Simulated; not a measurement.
# NSe (quartet): PBE, BLYP, r2SCAN, B97M-V, PBE0, B3LYP over vertical spin and charge gaps, def2-QZVPP

Aim: run NSe (quartet) with these functionals over vertical spin and charge gaps, and hold them against the top wave-function level at the same points.

The runs use an electronic-structure code, Gaussian basis; def2-QZVPP, all electrons in the functionals.

The runs, in order: PBE, BLYP, r2SCAN, B97M-V, PBE0, B3LYP, at charge 0, quartet; charge 0, doublet; charge 0, sextet; charge 1, triplet; charge 1, quintet.

10 further runs of the same task are left out: 10 set aside as unsound or not needed.

## (1) The geometry

The geometry is a PBE0/def2-TZVP stationary point (not a proven minimum). No spin-orbit coupling is included. The filled d shell of Se may be among the frozen orbitals whatever the setting's name suggests; the logs give the count.

2 atoms, charge 0, spin multiplicity 4.

Atoms are counted from 1 here; the program's logs count them from 0.

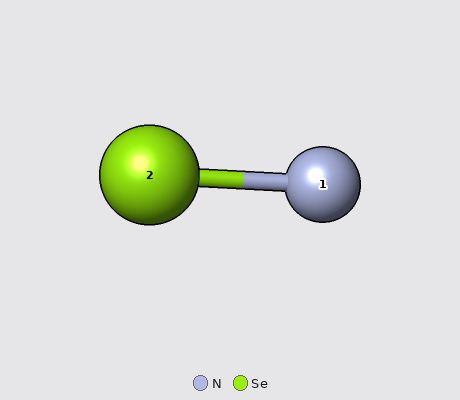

The structure; nitrogen light blue, selenium green; atoms are numbered from 1 in the order of the file.

Coordinates:

```
N     0.0000    0.0000    0.0000
Se    0.0000    0.0000    1.8609
```

No dispersion term is added; B97M-V holds VV10 nonlocal correlation. B3LYP takes the VWN-RPA correlation.

The geometry shown and the zero of energy belong to the point charge 0, quartet. The yardstick, RCCSD(T), and other wave-function levels (R restricted, U unrestricted, valence and pair active spaces) come from earlier runs.

## (2) PBE, charge 0, quartet

Contents of in.yaml:

```yaml
crystal:
  periodic: [false, false, false]
  atoms:
    - {symbol: N, position_ang: [0.000000, 0.000000, 0.000000]}
    - {symbol: Se, position_ang: [0.000000, 0.000000, 1.860900]}
basis:
  gaussian: {orbitals: "def2-QZVPP.json"}
magnetization: {spin_polarized: true, initial_magnetization: 3}
hamiltonian: {xc: {name: PBE}}
output: {orbitals: {seedname: orbitals}}
```

Run with:

```sh
dft run in.yaml --threads 1 --pin off --events-out ev --progress --plain --max-ram 2393MiB
```

What it wrote, cut to the lines that bear on the results:

```text
Functional definition: PBE
  name "PBE"
  cite "Perdew, Burke & Ernzerhof, Phys. Rev. Lett. 77, 3865 (1996) doi:10.1103/PhysRevLett.77.3865"
  parent pbe
[...]
667 factors; their error is unknown
[...]
mean field -66825.67662538 eV, -2455.7983199124 hartree, gradient 3.6e-5 eV, S^2 3.757905; 6 other end points of the search recorded, 0 dependent functions left out
reference -66825.67665561 eV, -2455.7983210231 hartree; 22, 19 occupied and 124, 127 virtual orbitals, 667 factors
Total energy: -66825.67665561 eV, -2455.7983210231 hartree
```

It took 8.5 s on 1 thread of Arm Neoverse V2, shared host.

From the report: ⟨S²⟩ of the determinant 3.758 (pure quartet: 3.75).

## (3) PBE, charge 0, doublet

in.yaml, as its differences from that of step 2:

```diff
@@ -7,3 +7,3 @@
   gaussian: {orbitals: "def2-QZVPP.json"}
-magnetization: {spin_polarized: true, initial_magnetization: 3}
+magnetization: {spin_polarized: true, initial_magnetization: 1}
 hamiltonian: {xc: {name: PBE}}
```

Same command.

What it wrote, cut to the lines that bear on the results:

```text
Functional definition: PBE
  name "PBE"
  cite "Perdew, Burke & Ernzerhof, Phys. Rev. Lett. 77, 3865 (1996) doi:10.1103/PhysRevLett.77.3865"
  parent pbe
[...]
667 factors; their error is unknown
[...]
mean field -66827.30816474 eV, -2455.8582778777 hartree, gradient 5.2e-6 eV, S^2 0.786236; 6 other end points of the search recorded, 0 dependent functions left out
reference -66827.30819320 eV, -2455.8582789238 hartree; 21, 20 occupied and 125, 126 virtual orbitals, 667 factors
Total energy: -66827.30819320 eV, -2455.8582789238 hartree
```

Run time: 12 s. Hardware: 1 thread of Arm Neoverse V2, shared host.

From the report: ⟨S²⟩ of the determinant 0.786 (pure doublet: 0.75).

From charge 0, quartet: -157.4 kJ/mol.

## (4) PBE, charge 0, sextet

in.yaml, as its differences from that of step 3:

```diff
@@ -7,3 +7,3 @@
   gaussian: {orbitals: "def2-QZVPP.json"}
-magnetization: {spin_polarized: true, initial_magnetization: 1}
+magnetization: {spin_polarized: true, initial_magnetization: 5}
 hamiltonian: {xc: {name: PBE}}
```

Launched as before.

What it wrote, cut to the lines that bear on the results:

```text
Functional definition: PBE
  name "PBE"
  cite "Perdew, Burke & Ernzerhof, Phys. Rev. Lett. 77, 3865 (1996) doi:10.1103/PhysRevLett.77.3865"
  parent pbe
[...]
667 factors; their error is unknown
[...]
mean field -66820.72724619 eV, -2455.6164335817 hartree, gradient 8.8e-6 eV, S^2 8.753729; 5 other end points of the search recorded, 0 dependent functions left out
reference -66820.72727709 eV, -2455.6164347175 hartree; 23, 18 occupied and 123, 128 virtual orbitals, 667 factors
Total energy: -66820.72727709 eV, -2455.6164347175 hartree
```

Run time: 8.5 s. Hardware: 1 thread of Arm Neoverse V2, shared host.

From the report: ⟨S²⟩ of the determinant 8.754 (pure sextet: 8.75).

From charge 0, quartet: +477.5 kJ/mol.

## (5) PBE, charge 1, triplet

in.yaml, as its differences from that of step 4:

```diff
@@ -7,3 +7,4 @@
   gaussian: {orbitals: "def2-QZVPP.json"}
-magnetization: {spin_polarized: true, initial_magnetization: 5}
+total_charge: 1
+magnetization: {spin_polarized: true, initial_magnetization: 2}
 hamiltonian: {xc: {name: PBE}}
```

Launched as before.

What it wrote, cut to the lines that bear on the results:

```text
Functional definition: PBE
  name "PBE"
  cite "Perdew, Burke & Ernzerhof, Phys. Rev. Lett. 77, 3865 (1996) doi:10.1103/PhysRevLett.77.3865"
  parent pbe
[...]
667 factors; their error is unknown
[...]
mean field -66816.16184283 eV, -2455.4486581030 hartree, gradient 7.9e-6 eV, S^2 2.022455; 14 other end points of the search recorded, 0 dependent functions left out
reference -66816.16187344 eV, -2455.4486592279 hartree; 21, 19 occupied and 125, 127 virtual orbitals, 667 factors
Total energy: -66816.16187344 eV, -2455.4486592279 hartree
```

It took 25 s on 1 thread of Arm Neoverse V2, shared host.

From the report: ⟨S²⟩ of the determinant 2.022 (pure triplet: 2.00).

From charge 0, quartet: +918.0 kJ/mol.

## (6) PBE, charge 1, quintet

in.yaml, as its differences from that of step 5:

```diff
@@ -8,3 +8,3 @@
 total_charge: 1
-magnetization: {spin_polarized: true, initial_magnetization: 2}
+magnetization: {spin_polarized: true, initial_magnetization: 4}
 hamiltonian: {xc: {name: PBE}}
```

Same command.

What it wrote, cut to the lines that bear on the results:

```text
Functional definition: PBE
  name "PBE"
  cite "Perdew, Burke & Ernzerhof, Phys. Rev. Lett. 77, 3865 (1996) doi:10.1103/PhysRevLett.77.3865"
  parent pbe
[...]
667 factors; their error is unknown
[...]
mean field -66814.76435149 eV, -2455.3973012433 hartree, gradient 1.6e-5 eV, S^2 6.007667; 5 other end points of the search recorded, 0 dependent functions left out
reference -66814.76438505 eV, -2455.3973024765 hartree; 22, 18 occupied and 124, 128 virtual orbitals, 667 factors
Total energy: -66814.76438505 eV, -2455.3973024765 hartree
```

Run time: 7.5 s. Hardware: 1 thread of Arm Neoverse V2, shared host.

From the report: ⟨S²⟩ of the determinant 6.008 (pure quintet: 6.00).

From charge 0, quartet: +1052.9 kJ/mol.

## (7) BLYP, charge 0, quartet

Contents of in.yaml:

```yaml
crystal:
  periodic: [false, false, false]
  atoms:
    - {symbol: N, position_ang: [0.000000, 0.000000, 0.000000]}
    - {symbol: Se, position_ang: [0.000000, 0.000000, 1.860900]}
basis:
  gaussian: {orbitals: "def2-QZVPP.json"}
magnetization: {spin_polarized: true, initial_magnetization: 3}
hamiltonian: {xc: {name: BLYP}}
```

The command is unchanged.

What it wrote, cut to the lines that bear on the results:

```text
Functional definition: BLYP
  name "BLYP"
  cite "Becke, Phys. Rev. A 38, 3098 (1988) doi:10.1103/PhysRevA.38.3098"
  cite "Lee, Yang & Parr, Phys. Rev. B 37, 785 (1988) doi:10.1103/PhysRevB.37.785"
[...]
667 factors; their error is unknown
[...]
mean field -66838.13782766 eV, -2456.2562606496 hartree, gradient 4.0e-5 eV, S^2 3.757450; 6 other end points of the search recorded, 0 dependent functions left out
reference -66838.13807553 eV, -2456.2562697587 hartree; 22, 19 occupied and 124, 127 virtual orbitals, 667 factors
Total energy: -66838.13807553 eV, -2456.2562697587 hartree
```

Run time: 9 s. Hardware: 1 thread of Arm Neoverse V2, shared host.

From the report: ⟨S²⟩ of the determinant 3.757 (pure quartet: 3.75).

## (8) BLYP, charge 0, doublet

in.yaml, as its differences from that of step 7:

```diff
@@ -7,3 +7,3 @@
   gaussian: {orbitals: "def2-QZVPP.json"}
-magnetization: {spin_polarized: true, initial_magnetization: 3}
+magnetization: {spin_polarized: true, initial_magnetization: 1}
 hamiltonian: {xc: {name: BLYP}}
```

Same command.

What it wrote, cut to the lines that bear on the results:

```text
Functional definition: BLYP
  name "BLYP"
  cite "Becke, Phys. Rev. A 38, 3098 (1988) doi:10.1103/PhysRevA.38.3098"
  cite "Lee, Yang & Parr, Phys. Rev. B 37, 785 (1988) doi:10.1103/PhysRevB.37.785"
[...]
667 factors; their error is unknown
[...]
mean field -66839.86293804 eV, -2456.3196572865 hartree, gradient 2.3e-5 eV, S^2 0.778591; 6 other end points of the search recorded, 0 dependent functions left out
reference -66839.86318322 eV, -2456.3196662968 hartree; 21, 20 occupied and 125, 126 virtual orbitals, 667 factors
Total energy: -66839.86318322 eV, -2456.3196662968 hartree
```

Wall time 12 s (1 thread of Arm Neoverse V2, shared host).

From the report: ⟨S²⟩ of the determinant 0.779 (pure doublet: 0.75).

From charge 0, quartet: -166.4 kJ/mol.

## (9) BLYP, charge 0, sextet

in.yaml, as its differences from that of step 8:

```diff
@@ -7,3 +7,3 @@
   gaussian: {orbitals: "def2-QZVPP.json"}
-magnetization: {spin_polarized: true, initial_magnetization: 1}
+magnetization: {spin_polarized: true, initial_magnetization: 5}
 hamiltonian: {xc: {name: BLYP}}
```

The command is unchanged.

What it wrote, cut to the lines that bear on the results:

```text
Functional definition: BLYP
  name "BLYP"
  cite "Becke, Phys. Rev. A 38, 3098 (1988) doi:10.1103/PhysRevA.38.3098"
  cite "Lee, Yang & Parr, Phys. Rev. B 37, 785 (1988) doi:10.1103/PhysRevB.37.785"
[...]
667 factors; their error is unknown
[...]
mean field -66833.01099971 eV, -2456.0678531974 hartree, gradient 8.6e-6 eV, S^2 8.753714; 5 other end points of the search recorded, 0 dependent functions left out
reference -66833.01124030 eV, -2456.0678620388 hartree; 23, 18 occupied and 123, 128 virtual orbitals, 667 factors
Total energy: -66833.01124030 eV, -2456.0678620388 hartree
```

Run time: 8.5 s. Hardware: 1 thread of Arm Neoverse V2, shared host.

From the report: ⟨S²⟩ of the determinant 8.754 (pure sextet: 8.75).

From charge 0, quartet: +494.7 kJ/mol.

## (10) BLYP, charge 1, triplet

in.yaml, as its differences from that of step 9:

```diff
@@ -7,3 +7,4 @@
   gaussian: {orbitals: "def2-QZVPP.json"}
-magnetization: {spin_polarized: true, initial_magnetization: 5}
+total_charge: 1
+magnetization: {spin_polarized: true, initial_magnetization: 2}
 hamiltonian: {xc: {name: BLYP}}
```

The command is unchanged.

What it wrote, cut to the lines that bear on the results:

```text
Functional definition: BLYP
  name "BLYP"
  cite "Becke, Phys. Rev. A 38, 3098 (1988) doi:10.1103/PhysRevA.38.3098"
  cite "Lee, Yang & Parr, Phys. Rev. B 37, 785 (1988) doi:10.1103/PhysRevB.37.785"
[...]
667 factors; their error is unknown
[...]
mean field -66828.78251687 eV, -2455.9124593193 hartree, gradient 3.0e-6 eV, S^2 2.022490; 11 other end points of the search recorded, 0 dependent functions left out
reference -66828.78275040 eV, -2455.9124679015 hartree; 21, 19 occupied and 125, 127 virtual orbitals, 667 factors
Total energy: -66828.78275040 eV, -2455.9124679015 hartree
```

It took 24 s on 1 thread of Arm Neoverse V2, shared host.

From the report: ⟨S²⟩ of the determinant 2.022 (pure triplet: 2.00).

From charge 0, quartet: +902.7 kJ/mol.

## (11) BLYP, charge 1, quintet

in.yaml, as its differences from that of step 10:

```diff
@@ -8,3 +8,3 @@
 total_charge: 1
-magnetization: {spin_polarized: true, initial_magnetization: 2}
+magnetization: {spin_polarized: true, initial_magnetization: 4}
 hamiltonian: {xc: {name: BLYP}}
```

Same command.

What it wrote, cut to the lines that bear on the results:

```text
Functional definition: BLYP
  name "BLYP"
  cite "Becke, Phys. Rev. A 38, 3098 (1988) doi:10.1103/PhysRevA.38.3098"
  cite "Lee, Yang & Parr, Phys. Rev. B 37, 785 (1988) doi:10.1103/PhysRevB.37.785"
[...]
667 factors; their error is unknown
[...]
mean field -66827.22847520 eV, -2455.8553493414 hartree, gradient 2.1e-5 eV, S^2 6.006184; 5 other end points of the search recorded, 0 dependent functions left out
reference -66827.22871006 eV, -2455.8553579723 hartree; 22, 18 occupied and 124, 128 virtual orbitals, 667 factors
Total energy: -66827.22871006 eV, -2455.8553579723 hartree
```

Run time: 8 s. Hardware: 1 thread of Arm Neoverse V2, shared host.

From the report: ⟨S²⟩ of the determinant 6.006 (pure quintet: 6.00).

From charge 0, quartet: +1052.6 kJ/mol.

## (12) r2SCAN, charge 0, quartet

Contents of in.yaml:

```yaml
crystal:
  periodic: [false, false, false]
  atoms:
    - {symbol: N, position_ang: [0.000000, 0.000000, 0.000000]}
    - {symbol: Se, position_ang: [0.000000, 0.000000, 1.860900]}
basis:
  gaussian: {orbitals: "def2-QZVPP.json"}
magnetization: {spin_polarized: true, initial_magnetization: 3}
hamiltonian: {xc: {name: r2SCAN}}
```

Same command.

What it wrote, cut to the lines that bear on the results:

```text
Functional definition: r2SCAN
  name "r2SCAN"
  cite "Furness, Kaplan, Ning, Perdew & Sun, J. Phys. Chem. Lett. 11, 8208 (2020) doi:10.1021/acs.jpclett.0c02405"
  cite "Furness, Kaplan, Ning, Perdew & Sun, J. Phys. Chem. Lett. 11, 9248 (2020) doi:10.1021/acs.jpclett.0c03077"
  parent r2scan
[...]
667 factors; their error is unknown
[...]
mean field -66836.03822378 eV, -2456.1791016299 hartree, gradient 7.0e-5 eV, S^2 3.768174; 5 other end points of the search recorded, 0 dependent functions left out
reference -66836.03823414 eV, -2456.1791020107 hartree; 22, 19 occupied and 124, 127 virtual orbitals, 667 factors
Total energy: -66836.03823414 eV, -2456.1791020107 hartree
```

It took 22 s on 1 thread of Arm Neoverse V2, shared host; peak memory 0.25 GiB.

From the report: ⟨S²⟩ of the determinant 3.768 (pure quartet: 3.75).

## (13) r2SCAN, charge 0, doublet

in.yaml, as its differences from that of step 12:

```diff
@@ -7,3 +7,3 @@
   gaussian: {orbitals: "def2-QZVPP.json"}
-magnetization: {spin_polarized: true, initial_magnetization: 3}
+magnetization: {spin_polarized: true, initial_magnetization: 1}
 hamiltonian: {xc: {name: r2SCAN}}
```

Launched as before.

What it wrote, cut to the lines that bear on the results:

```text
Functional definition: r2SCAN
  name "r2SCAN"
  cite "Furness, Kaplan, Ning, Perdew & Sun, J. Phys. Chem. Lett. 11, 8208 (2020) doi:10.1021/acs.jpclett.0c02405"
  cite "Furness, Kaplan, Ning, Perdew & Sun, J. Phys. Chem. Lett. 11, 9248 (2020) doi:10.1021/acs.jpclett.0c03077"
  parent r2scan
[...]
667 factors; their error is unknown
[...]
mean field -66837.31867236 eV, -2456.2261572477 hartree, gradient 1.9e-5 eV, S^2 1.071162; 3 other end points of the search recorded, 0 dependent functions left out
reference -66837.31868244 eV, -2456.2261576180 hartree; 21, 20 occupied and 125, 126 virtual orbitals, 667 factors
Total energy: -66837.31868244 eV, -2456.2261576180 hartree
```

Run time: 16 s. Hardware: 1 thread of Arm Neoverse V2, shared host; peak memory 0.27 GiB.

From the report: ⟨S²⟩ of the determinant 1.071 (pure doublet: 0.75).

From charge 0, quartet: -123.5 kJ/mol.

## (14) r2SCAN, charge 0, sextet

in.yaml, as its differences from that of step 13:

```diff
@@ -7,3 +7,3 @@
   gaussian: {orbitals: "def2-QZVPP.json"}
-magnetization: {spin_polarized: true, initial_magnetization: 1}
+magnetization: {spin_polarized: true, initial_magnetization: 5}
 hamiltonian: {xc: {name: r2SCAN}}
```

Launched as before.

What it wrote, cut to the lines that bear on the results:

```text
Functional definition: r2SCAN
  name "r2SCAN"
  cite "Furness, Kaplan, Ning, Perdew & Sun, J. Phys. Chem. Lett. 11, 8208 (2020) doi:10.1021/acs.jpclett.0c02405"
  cite "Furness, Kaplan, Ning, Perdew & Sun, J. Phys. Chem. Lett. 11, 9248 (2020) doi:10.1021/acs.jpclett.0c03077"
  parent r2scan
[...]
667 factors; their error is unknown
[...]
mean field -66831.20394158 eV, -2456.0014450359 hartree, gradient 3.7e-6 eV, S^2 8.758523; 5 other end points of the search recorded, 0 dependent functions left out
reference -66831.20395210 eV, -2456.0014454228 hartree; 23, 18 occupied and 123, 128 virtual orbitals, 667 factors
Total energy: -66831.20395210 eV, -2456.0014454228 hartree
```

Run time: 21 s. Hardware: 1 thread of Arm Neoverse V2, shared host; peak memory 0.26 GiB.

From the report: ⟨S²⟩ of the determinant 8.759 (pure sextet: 8.75).

From charge 0, quartet: +466.4 kJ/mol.

## (15) r2SCAN, charge 1, triplet

in.yaml, as its differences from that of step 14:

```diff
@@ -7,3 +7,4 @@
   gaussian: {orbitals: "def2-QZVPP.json"}
-magnetization: {spin_polarized: true, initial_magnetization: 5}
+total_charge: 1
+magnetization: {spin_polarized: true, initial_magnetization: 2}
 hamiltonian: {xc: {name: r2SCAN}}
```

Launched as before.

What it wrote, cut to the lines that bear on the results:

```text
Functional definition: r2SCAN
  name "r2SCAN"
  cite "Furness, Kaplan, Ning, Perdew & Sun, J. Phys. Chem. Lett. 11, 8208 (2020) doi:10.1021/acs.jpclett.0c02405"
  cite "Furness, Kaplan, Ning, Perdew & Sun, J. Phys. Chem. Lett. 11, 9248 (2020) doi:10.1021/acs.jpclett.0c03077"
  parent r2scan
[...]
667 factors; their error is unknown
[...]
mean field -66826.25490334 eV, -2455.8195712354 hartree, gradient 3.9e-5 eV, S^2 2.263469; 10 other end points of the search recorded, 0 dependent functions left out
reference -66826.25491471 eV, -2455.8195716532 hartree; 21, 19 occupied and 125, 127 virtual orbitals, 667 factors
Total energy: -66826.25491471 eV, -2455.8195716532 hartree
```

It took 66 s on 1 thread of Arm Neoverse V2, shared host; peak memory 0.29 GiB.

From the report: ⟨S²⟩ of the determinant 2.263 (pure triplet: 2.00).

From charge 0, quartet: +943.9 kJ/mol.

## (16) r2SCAN, charge 1, quintet

in.yaml, as its differences from that of step 15:

```diff
@@ -8,3 +8,3 @@
 total_charge: 1
-magnetization: {spin_polarized: true, initial_magnetization: 2}
+magnetization: {spin_polarized: true, initial_magnetization: 4}
 hamiltonian: {xc: {name: r2SCAN}}
```

The command is unchanged.

What it wrote, cut to the lines that bear on the results:

```text
Functional definition: r2SCAN
  name "r2SCAN"
  cite "Furness, Kaplan, Ning, Perdew & Sun, J. Phys. Chem. Lett. 11, 8208 (2020) doi:10.1021/acs.jpclett.0c02405"
  cite "Furness, Kaplan, Ning, Perdew & Sun, J. Phys. Chem. Lett. 11, 9248 (2020) doi:10.1021/acs.jpclett.0c03077"
  parent r2scan
[...]
667 factors; their error is unknown
[...]
mean field -66825.17809236 eV, -2455.7799991617 hartree, gradient 4.8e-5 eV, S^2 6.016513; 5 other end points of the search recorded, 0 dependent functions left out
reference -66825.17810434 eV, -2455.7799996020 hartree; 22, 18 occupied and 124, 128 virtual orbitals, 667 factors
Total energy: -66825.17810434 eV, -2455.7799996020 hartree
```

Run time: 20 s. Hardware: 1 thread of Arm Neoverse V2, shared host; peak memory 0.26 GiB.

From the report: ⟨S²⟩ of the determinant 6.017 (pure quintet: 6.00).

From charge 0, quartet: +1047.8 kJ/mol.

## (17) B97M-V, charge 0, quartet

Contents of in.yaml:

```yaml
crystal:
  periodic: [false, false, false]
  atoms:
    - {symbol: N, position_ang: [0.000000, 0.000000, 0.000000]}
    - {symbol: Se, position_ang: [0.000000, 0.000000, 1.860900]}
basis:
  gaussian: {orbitals: "def2-QZVPP.json"}
magnetization: {spin_polarized: true, initial_magnetization: 3}
hamiltonian: {xc: {name: B97M-V}}
```

The command is unchanged.

What it wrote, cut to the lines that bear on the results:

```text
Functional definition: B97M-V
  name "B97M-V"
  cite "Mardirossian & Head-Gordon, J. Chem. Phys. 142, 074111 (2015) doi:10.1063/1.4907719"
  cite "Becke, J. Chem. Phys. 107, 8554 (1997) doi:10.1063/1.475007"
  cite "Vydrov & Van Voorhis, J. Chem. Phys. 133, 244103 (2010) doi:10.1063/1.3521275"
  # Of w^i u^j: cxij and so on, Table III.
[...]
  gx(w, u) = cx00 + cx01*u + cx02*u^2 + (cx10 + cx11*u)*w
[...]
  gos(w, u) = cos00 + cos01*u + cos03*u^3 + cos10*w + cos32*w^3*u^2
[...]
      + integral(e_c_pw_mod_opposite_spin*gos(b97_w_opposite, b97_u_opposite)) + vv10(b, c)
667 factors; their error is unknown
[...]
mean field -66824.74283823 eV, -2455.7640038675 hartree, gradient 5.4e-5 eV, S^2 3.768383; 5 other end points of the search recorded, 0 dependent functions left out
reference -66824.74287935 eV, -2455.7640053784 hartree; 22, 19 occupied and 124, 127 virtual orbitals, 667 factors
Total energy: -66824.74287935 eV, -2455.7640053784 hartree
```

Wall time 32 s (1 thread of Arm Neoverse V2, shared host); peak memory 0.29 GiB.

From the report: ⟨S²⟩ of the determinant 3.768 (pure quartet: 3.75).

## (18) B97M-V, charge 0, doublet

in.yaml, as its differences from that of step 17:

```diff
@@ -7,3 +7,3 @@
   gaussian: {orbitals: "def2-QZVPP.json"}
-magnetization: {spin_polarized: true, initial_magnetization: 3}
+magnetization: {spin_polarized: true, initial_magnetization: 1}
 hamiltonian: {xc: {name: B97M-V}}
```

Same command.

What it wrote, cut to the lines that bear on the results:

```text
Functional definition: B97M-V
  name "B97M-V"
  cite "Mardirossian & Head-Gordon, J. Chem. Phys. 142, 074111 (2015) doi:10.1063/1.4907719"
  cite "Becke, J. Chem. Phys. 107, 8554 (1997) doi:10.1063/1.475007"
  cite "Vydrov & Van Voorhis, J. Chem. Phys. 133, 244103 (2010) doi:10.1063/1.3521275"
  # Of w^i u^j: cxij and so on, Table III.
[...]
  gx(w, u) = cx00 + cx01*u + cx02*u^2 + (cx10 + cx11*u)*w
[...]
  gos(w, u) = cos00 + cos01*u + cos03*u^3 + cos10*w + cos32*w^3*u^2
[...]
      + integral(e_c_pw_mod_opposite_spin*gos(b97_w_opposite, b97_u_opposite)) + vv10(b, c)
667 factors; their error is unknown
[...]
mean field -66826.03478220 eV, -2455.8114819327 hartree, gradient 5.0e-5 eV, S^2 1.072075; 3 other end points of the search recorded, 0 dependent functions left out
reference -66826.03482195 eV, -2455.8114833934 hartree; 21, 20 occupied and 125, 126 virtual orbitals, 667 factors
Total energy: -66826.03482195 eV, -2455.8114833934 hartree
```

Run time: 18 s. Hardware: 1 thread of Arm Neoverse V2, shared host; peak memory 0.31 GiB.

From the report: ⟨S²⟩ of the determinant 1.072 (pure doublet: 0.75).

From charge 0, quartet: -124.7 kJ/mol.

(Continued in part 2 of 2.)
